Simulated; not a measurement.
**Single-point calculation of PN3H6**

System: PN3H6, multiplicity 3.
Method: UKS wB97/def2-TZVPP.

Some settings of this run were made unusual or wrong on purpose. The geometry comes from this level: PBE0-D4/def2-TZVP. Figures and captions count atoms from 1; the log counts them from 0 in places.

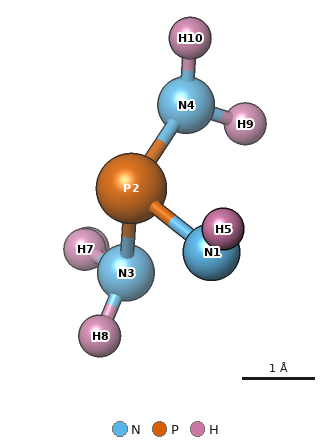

Figure 1. The input geometry (ball-and-stick view, seen at a tilt; atoms are numbered from 1 in the order of the input). Bond lengths as drawn: H–H 0.30 Å, H–N 1.01 to 1.24 Å and N–P 1.69 to 1.73 Å.

### Input file
```yaml
crystal:
  periodic: [false, false, false]
  atoms:
    - {symbol: N, position_ang: [-1.050694, -0.105434, -1.107090]}
    - {symbol: P, position_ang: [0.554699, -0.081684, -0.572075]}
    - {symbol: N, position_ang: [0.285368, -1.253242, 0.665176]}
    - {symbol: N, position_ang: [0.834407, 1.180080, 0.520610]}
    - {symbol: H, position_ang: [-1.236317, 0.364694, -1.978303]}
    - {symbol: H, position_ang: [1.162221, -1.386693, 1.532943]}
    - {symbol: H, position_ang: [1.112221, -1.386693, 1.232943]}
    - {symbol: H, position_ang: [0.003661, -2.143416, 0.275204]}
    - {symbol: H, position_ang: [0.168390, 1.341731, 1.265511]}
    - {symbol: H, position_ang: [1.207126, 2.031030, 0.131413]}
basis:
  gaussian: {orbitals: def2-TZVPP}
magnetization: {spin_polarized: true, initial_magnetization: 2}
hamiltonian: {xc: {name: wB97}, pseudopotentials: {relativity: none}}
output: {forces: true}
```

Machine: 2 threads of Arm Neoverse V2, 23 GiB of memory available, shared host.

Launch command:
```bash
dft run in.yaml --threads 2 --pin off --events-out ev --progress --plain --max-ram 4352MiB
```

### Log
```
Functional definition: wB97
  name "wB97"
  cite "Chai & Head-Gordon, J. Chem. Phys. 128, 084106 (2008) doi:10.1063/1.2834918"
  cite "Becke, J. Chem. Phys. 107, 8554 (1997) doi:10.1063/1.475007"
  parameter omega = 0.4/bohr
  parameter cx1 = 1.13116
  parameter cx2 = -2.74915
  parameter cx3 = 12.0900
  parameter cx4 = -5.71642
  parameter css1 = -2.55352
  parameter css2 = 11.8926
  parameter css3 = -26.9452
  parameter css4 = 17.0927
  parameter cos1 = 3.99051
  parameter cos2 = -17.0066
  parameter cos3 = 1.07292
  parameter cos4 = 8.88211
  # The coefficients of nought are those of the uniform gas.
  exchange = spin_sum(e_x_unif_sr(omega)*poly(b97_u_x, 1, cx1, cx2, cx3, cx4)) + exact_x_lr(omega)
  correlation = spin_sum(e_c_pw_same_spin*poly(b97_u_same, 1, css1, css2, css3, css4))
      + integral(e_c_pw_opposite_spin*poly(b97_u_opposite, 1, cos1, cos2, cos3, cos4))
1106 factors; their error is unknown
341 factors; integrals over basis functions are off by at most 2.3e-5 eV
mean field evaluation 1: about -13826.2489 eV, gradient 4.9e1 eV
mean field evaluation 2: about -13824.8079 eV, gradient 5.3e1 eV
mean field evaluation 4: about -13835.9434 eV, gradient 3.9e0 eV
mean field evaluation 8: about -13836.1313 eV, gradient 5.7e-1 eV
mean field evaluation 16: about -13836.1615 eV, gradient 2.3e-1 eV
mean field evaluation 32: about -13836.1619 eV, gradient 2.7e-5 eV
mean field -13836.16192338 eV, -508.4695721969 hartree, gradient 2.7e-5 eV, S^2 2.021438; 2 other end points of the search recorded, 0 dependent functions left out
the calculation of the forces begins
reference -13836.16191718 eV, -508.4695719691 hartree; 22, 20 occupied and 197, 199 virtual orbitals, 1106 factors
Total energy: -13836.16191718 eV, -508.4695719691 hartree
Atom 0 at    -1.050694    -0.105434    -1.107090 Å, force     1.476861    -0.523185    -0.112768 eV/Å
Atom 1 at     0.554699    -0.081684    -0.572075 Å, force    -2.491302    -0.026590     0.778347 eV/Å
Atom 2 at     0.285368    -1.253242     0.665176 Å, force   -10.555540     2.285200    -9.058675 eV/Å
Atom 3 at     0.834407     1.180080     0.520610 Å, force     0.405586     0.114496    -0.414839 eV/Å
Atom 4 at    -1.236317     0.364694    -1.978303 Å, force    -0.136983     0.708231    -0.246599 eV/Å
Atom 5 at     1.162221    -1.386693     1.532943 Å, force    22.668434    -0.757889   116.078598 eV/Å
Atom 6 at     1.112221    -1.386693     1.232943 Å, force   -11.537892    -1.359128  -107.092193 eV/Å
Atom 7 at     0.003661    -2.143416     0.275204 Å, force     0.150458    -0.316289     0.211547 eV/Å
Atom 8 at     0.168390     1.341731     1.265511 Å, force    -0.024275    -0.138065    -0.232115 eV/Å
Atom 9 at     1.207126     2.031030     0.131413 Å, force     0.044653     0.013218     0.088697 eV/Å
Dipole moment:     0.114670     0.326824    -0.127871 e Å
```

### What the run reported

| quantity | value |
| --- | --- |
| outcome | converged |
| total energy | −13836.1619 eV |
| ⟨S²⟩ | 2.021 |
| SCF solution under orbital rotations | stable |
| largest force (length of the vector) | 118.274 eV/Å |
| dipole moment | 1.77 D |
| wall time | 31 s (CPU time 60 s) |
| peak memory | 0.76 GiB |

The input was spoiled on purpose: two atoms are placed far too close. The program still converged, but the numbers can't be taken as results for the intended system.
